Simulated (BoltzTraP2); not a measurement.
# BaO: the thermopower peaks and the band gap

BaO, hexagonal, space group P6₃/mmc (No. 194), a = 3.703 Å and c = 6.472 Å. Bands from the unnamed code with LDA, interpolated and summed by BoltzTraP2 with a constant relaxation time.

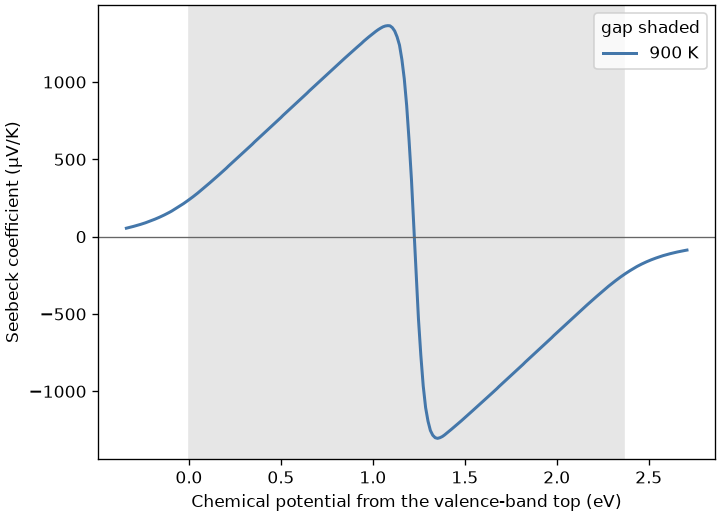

At 900 K S reaches 1364 µV/K on the hole side of the gap and −1304 µV/K on the electron side. It passes through zero at 1.23 eV, where the parts of holes and electrons cancel, close to the middle of the gap. The rule of Goldsmid and Sharp, E_g ≈ 2e|S|T at the largest |S|, gives 2.46 eV; the gap of these bands is 2.37 eV. LDA tends to make gaps too small, and the peaks with them. This is not the usual form of BaO, which has the space group Fm3̄m.

Unless a measurement is named, the values are calculated.

Measured cost of this study's runs, whether or not they are used above (LDA, BaO, 4 atoms), all on 2 threads of Arm Neoverse V2, shared host:

| program | run | k-mesh | cutoff | dense mesh | wall time |
| --- | --- | --- | --- | --- | --- |
| unnamed code | cell relaxation | 9×9×4 | 420 eV | – | 6.3 s |
| unnamed code | SCF, dense-mesh levels and bands, from a saved state | 9×9×4 | 420 eV | 18×18×10 | 12 s |
| BoltzTraP2 | BoltzTraP2 interpolation and integration | – | – | 18×18×10 | 5.4 s |
